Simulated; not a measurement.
# Charge state −1 of Nb_Si in SiC (F-43m), part 2 of 2

One charge state (−1) of a substitutional impurity in SiC (F-43m), run in a cell of 54 host atoms with 1 Si taken out and 1 Nb put in.

Plane-wave PAW DFT, r2SCAN; relaxation and single points of a defect supercell at fixed charge in a uniform background.

So far: The starting structure; Relaxation, r2SCAN.

## Step 3: Levels and charges at this geometry

Level of this step: plane-wave PAW DFT, r2SCAN; single point of a charged defect supercell on the structure relaxed with r2SCAN; PAW set soft_1.

This run also reports how far each state near the gap is spread.

File qm1.point/input.yaml:

```yaml
crystal:
  checkpoint: "../qm1.relax.run"
  host: checkpoint
total_charge: -1
basis:
  ecutwfc: 500
  xc_grid: 2
hamiltonian:
  xc: r2scan
  pseudopotentials: { kind: paw, paw: { folder: soft_1 } }
kpoints:
  mp_grid: { grid: [2, 2, 2], shift: [0.5, 0.5, 0.5] }
scf:
  occupations: { method: fixed }
  max_iter: 80
output:
  forces: true
  eigenvalues: true
  charged_corrections:
    epsilon: 7.06
    static_epsilon: 10.43
    defect_position: [0.333333, 0.666667, 0.666667]
  eigenstates: { localisation: true }
  populations: true
  band_densities: [{ bands: [v1, v1] }, { bands: [c1, c1] }]
  write_density: true
  write_potential: true
  volumetric_format: npy
  elf: true
checkpoint:
  read: "../qm1.relax.run"
  write: "../qm1.point.run"
  compress: false
  write_wavefunctions: false
  write_every: 100000
```

Run with:

```bash
dft run input.yaml --threads 4 --pin off --max-ram 7536MiB --backend cpu --events-out ev --progress --plain --runs-dir out
```

Numbers of over 12 decimals in the logs are rounded to 6 here.

The log of the run:

```text
[...]
crystal.checkpoint: the structure is that of <dir>, a `relax` run, at its step 6: its result, under r2scan at a charge of -1 e; 54 atoms read, 0 with a starting moment; crystal.structure_sha256 for this input is
[...]
Crystal: 54 atoms, lattice volume = 558.142 Å³
Basis set: ecut = 500 eV, 14163 PW (Γ), exchange–correlation on 144×144×144 points (8 copies of the dense FFT grid, shifted against one another)
Bands: 167, of which v1, the nominal top of the filled ones, is band 113 counted from 1 (112 counted from 0)
Symmetry: 1 space group operations
[...]
k-points: 4 of 8 (time reversal used)
[...]
SCF iter   1: F=—  HF=-27975.240860 eV  |F-HF|=—  |Δ(HF+E_count)|=         —  Δρ=2.15e-6  dr2=2.01e-8  dr2_τ=9.10e-10  ethr=2.82e-11  ⟨swp⟩=3.0  Hψ=1576  notcnv=0
[...]
SCF iter   2: F=-27975.240860 eV  HF=-27975.240860 eV  |F-HF|=4.89e-9  |Δ(HF+E_count)|=   8.14e-9  Δρ=1.36e-6  dr2=8.25e-9  dr2_τ=2.96e-10  ethr=8.90e-12  ⟨swp⟩=8.0  Hψ=3240  notcnv=0
SCF 1 converged in 2 iterations: F = -27975.240860 eV  dr2 = 8.25e-9
[...]
SCF converged after 2 iterations
Free energy (F): -27975.240860 eV
[...]
Internal energy: -27975.240860 eV  (E = F + TS)
E sigma→0 (E₀):  -27975.240860 eV
Fermi energy:    11.998225 eV
[...]
--- Forces (eV/Å), atoms counted from 1 ---
  atom   1  Si    -0.00098441    -0.00042280    -0.00051210
  atom   2  C     -0.00030810     0.00090237    -0.00002999
  [... 10 atoms left out ...]
  atom  13  Si     0.00018234    -0.00266396     0.00127894
  [... 3 atoms left out ...]
  atom  17  Si     0.00167016     0.00123674     0.00288877
  atom  18  C      0.00070939    -0.00068226    -0.00116304
  [... 6 atoms left out ...]
  atom  25  Si    -0.00232807     0.00156710    -0.00117225
  [... 3 atoms left out ...]
  atom  29  Si     0.00151206     0.00203404    -0.00059384
  atom  30  C     -0.00079730    -0.00181385    -0.00422465
  [... 3 atoms left out ...]
  atom  34  C      0.00499752     0.00257177     0.00328231
  atom  35  Nb    -0.00361254    -0.00328082    -0.00033172
  atom  36  C      0.00150260    -0.00396910     0.00259369
  [... 10 atoms left out ...]
  atom  47  Si    -0.00259293     0.00316859    -0.00095648
  [... 7 atoms left out ...]
  max |Σ_I F_I| component: 4.59e-3 eV/Å
--- Charged-cell corrections in eV (Makov–Payne, q = -1.000 e, ε = 7.060 of the electrons, 10.430 with the ions) ---
[...]
E_corr1          = +0.357746  (monopole, q²α_M/2εL)
  F Makov-Payne    = n/a  (the rows are of the electrons' constant alone; dft place-levels tells what screens the charge)
[...]
--- Band table (eV) ---
[...]
[... further k-points left out ...]
--- Löwdin populations: 54 sites ---
  site symbol       q [e]
     0     Si      2.9684
     1      C      4.9808
  [... 10 atoms left out ...]
    12     Si      2.9701
  [... 3 atoms left out ...]
    16     Si      2.9639
    17      C      4.9304
  [... 6 atoms left out ...]
    24     Si      2.9701
  [... 3 atoms left out ...]
    28     Si      2.9639
    29      C      4.9303
  [... 3 atoms left out ...]
    33      C      4.9347
    34     Nb     12.0558
    35      C      4.9342
  [... 10 atoms left out ...]
    46     Si      2.9851
  [... 7 atoms left out ...]
  spilling = 0.010516 (of n_electrons = 226.000000)
--- Band densities, each state counted as filled ---
  window                                       electrons  max residual (eV)  cut levels
  bands: [v1, v1]                               2.000000             1.9e-9           0
  bands: [c1, c1]                               2.000000             3.3e-5           0
```

Run time: 27 s. Hardware: 4 threads of Arm Neoverse V1, shared host; peak memory 2.5 GiB.

States next to the filling edge at the first k-point, on the run's own zero (eigenstates.tsv). The participation number counts the atoms that a state is spread over, of 54; bands count from 0.

| spin | band | energy (eV) | occupation | participation | largest share on | share |
| --- | --- | --- | --- | --- | --- | --- |
| both | 107 | 8.997 | 2.00 | 33.6 | C36 | 0.09 |
| both | 108 | 9.022 | 2.00 | 39.9 | C24 | 0.05 |
| both | 109 | 9.049 | 2.00 | 37.3 | C34 | 0.05 |
| both | 110 | 9.486 | 2.00 | 36.6 | C2 | 0.04 |
| both | 111 | 9.487 | 2.00 | 36.4 | C2 | 0.04 |
| both | 112 | 11.998 | 2.00 | 4.8 | Nb35 | 0.44 |
| both | 113 | 12.064 | 0.00 | 4.3 | Nb35 | 0.47 |
| both | 114 | 12.355 | 0.00 | 35.6 | Nb35 | 0.09 |
| both | 115 | 12.590 | 0.00 | 39.5 | Nb35 | 0.09 |
| both | 116 | 12.616 | 0.00 | 39.1 | Nb35 | 0.09 |
| both | 117 | 13.024 | 0.00 | 40.9 | Nb35 | 0.09 |

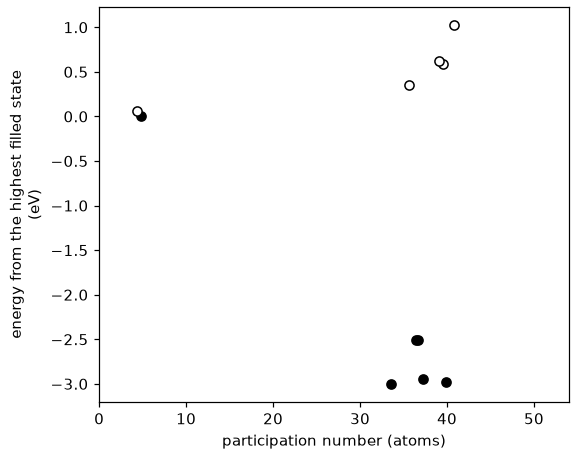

States next to the filling edge at the first k-point: energy against spread. Filled marks are occupied, open marks empty.

Under r2SCAN at the first k-point of a 2×2×2 shifted mesh, the highest filled state is spread over 5 of 54 atoms, and the lowest empty one, 0.07 eV above it, is spread over 4 of 54 atoms.

Valence electrons by atom (Löwdin), nearest atoms first, with the excess over far atoms of the same element, which can also hold differences between inequivalent host sites (the log counts sites from 0):

| atom | distance from the centre (Å) | electrons | excess |
| --- | --- | --- | --- |
| Nb35 | 0.08 | 12.056 | - |
| C30 | 2.01 | 4.930 | -0.053 |
| C18 | 2.02 | 4.930 | -0.053 |
| C34 | 2.05 | 4.935 | -0.048 |
| C36 | 2.07 | 4.934 | -0.049 |
| Si47 | 3.09 | 2.985 | 0.018 |
| Si25 | 3.09 | 2.970 | 0.003 |
| Si29 | 3.09 | 2.964 | -0.003 |

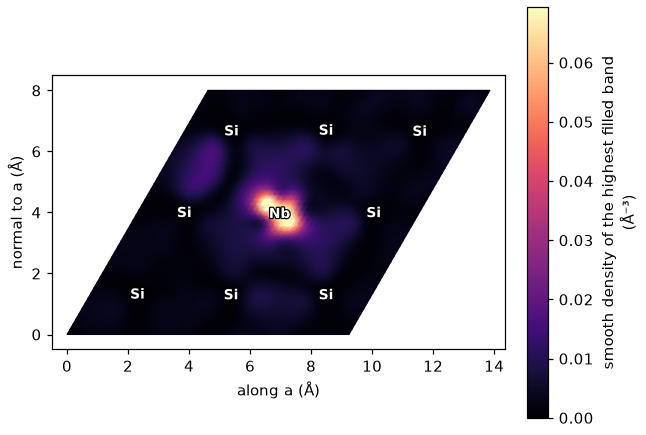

Smooth density of the highest filled band in the ac plane at fractional y = 0.667, through the centre, with atoms of Si and Nb within 0.45 Å of it.

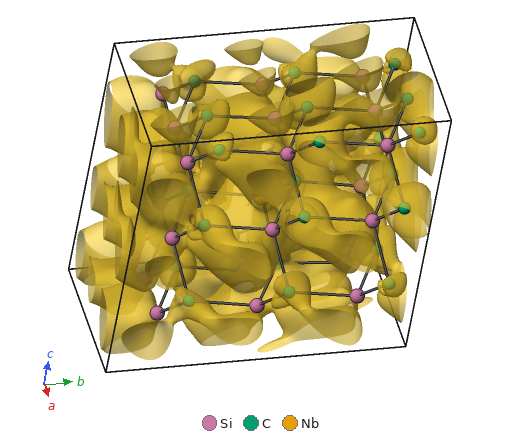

Surface of smooth density of the highest filled band = 0.0034 Å⁻³, which holds about 70 % of the integral of its size.

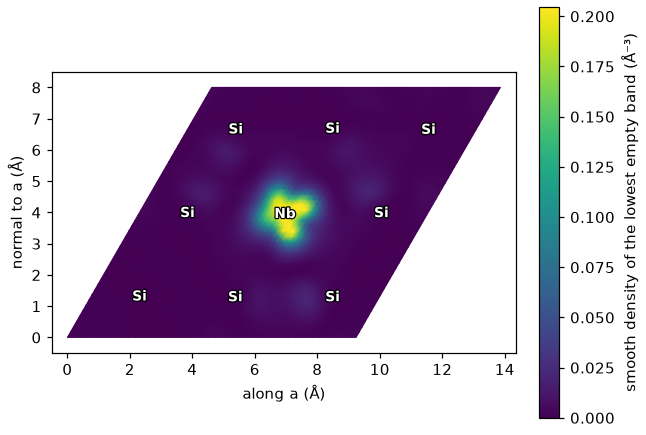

Smooth density of the lowest empty band in the ac plane at fractional y = 0.667, through the centre, with atoms of Si and Nb within 0.45 Å of it.

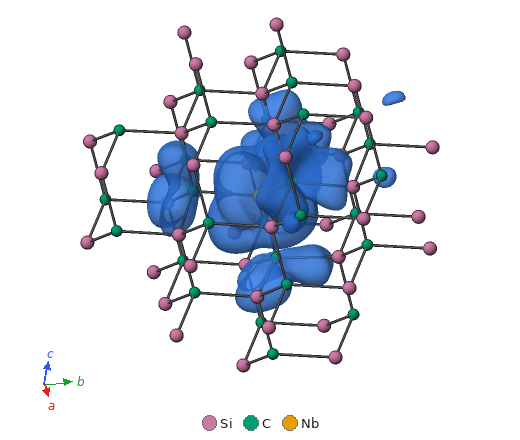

Surface of smooth density of the lowest empty band = 0.0076 Å⁻³, which holds about 70 % of the integral of its size. Atoms within 5.5 Å of the centre are drawn.

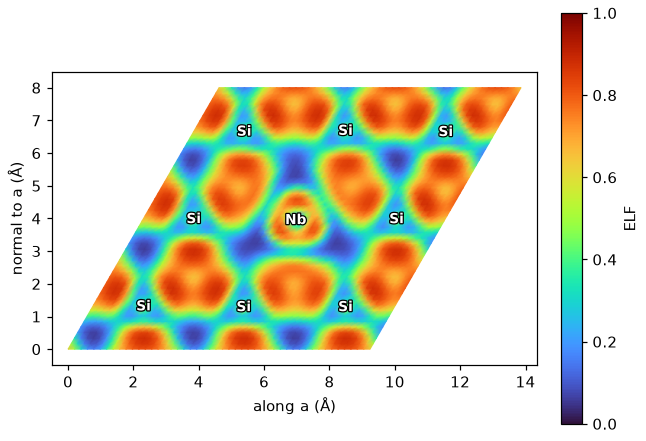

ELF in the ac plane at fractional y = 0.667, through the centre, with atoms of Si and Nb within 0.45 Å of it. It is the smooth field of the valence electrons, not physical close to the nuclei.

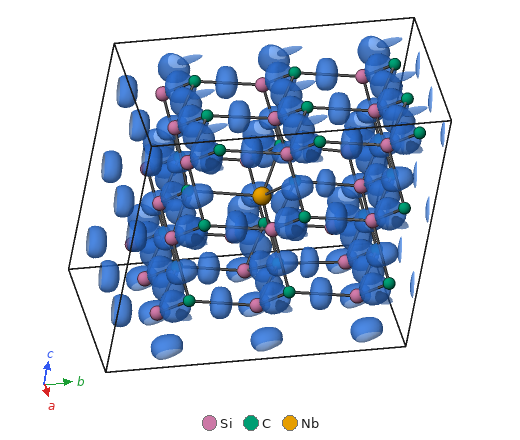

Surface of ELF = 0.85.

From the caveats of place-levels on the r2SCAN run of this state at a 2×2×2 shifted mesh, each cut to its opening words:

- charge −1: it parts from the run at its places by a charge that spreads by about 2.3 Å along one vector (1.3 Å or more is wide), by its potential at epsilon 7.06, taken [...]
- charge −1: a band-filling correction moves a carrier to the host's band edge, which changes its energy by -0.604 eV
- charge −1: its alignment with the host at atomic sites is doubtful: the mean over the far sites moves by +0.0597 eV from their farther parts to their nearer, more than [...]

## Step 4: Outcome

```json
{"charge": "−1", "total moment": "none, the run has no spin polarisation", "energy gained in the first finished relaxation of this state as set up": "3.01 eV, from the randomly displaced start", "largest displacement from the ideal sites": "0.19 Å", "neighbours of Nb35": "C 2.01, C 2.03, C 2.06, C 2.06, Si 3.05, Si 3.05, Si 3.07, Si 3.07, Si 3.09, Si 3.09, Si 3.10 Å", "move of Nb35 off its site": "0.08 Å", "highest filled state at the first k-point": "spread over 5 of 54 atoms", "lowest empty state at the first k-point": "0.07 eV above it, spread over 4 of 54 atoms"}
```

In words: At charge −1 the cell relaxes by 3.01 eV from its start (a figure that depends in part on that start) in its first finished relaxation; after the last one (r2SCAN) atoms stand up to 0.19 Å from the ideal sites; at the first k-point the highest filled state is spread over 5 of 54 atoms and the lowest empty one lies 0.07 eV above it. place-levels (r2SCAN) holds charge −1 at 0 μB (lowest) and 2 μB (0.19 eV over the lowest), and puts (0/−1) at 1.71 eV (with band filling) (no change of the lowest state) above the valence top, with a gap of 1.71 eV. The energy fell by 3.011 eV from the randomly displaced start; against the sites as typed, C36 ends farthest off, by 0.19 Å, once the mean shift is taken out. Against a neutral run at the same places, place-levels reads the difference in charge as wide (2.31 Å where it is widest against the cell, wide from 1.31 Å); the carrier so read can be that of either run. Under r2SCAN at a 2×2×2 shifted mesh, the place-levels run that reads this state adds a band-filling term of -0.60 eV, which it does where it finds carriers beyond a band edge of the host. Limits: r2SCAN makes the gap too small and tends to spread out bound carriers.

[Logs are printed without paths, hosts, clocks, repeated set-up lines and the standing remarks that a program may print on its own settings, such as how far it seeks lower states.]

[Hosts, paths, dates, database ids (printed as entryN), source tags and the programs' standing remarks are cut or masked in the printed files.]

[A defect's name tells the site on which it was built; relaxed atoms can leave that site.]

[For some hosts the program warned that the k-mesh of the response run may be too coarse for force constants and the static dielectric constant; such warnings are not shown here.]
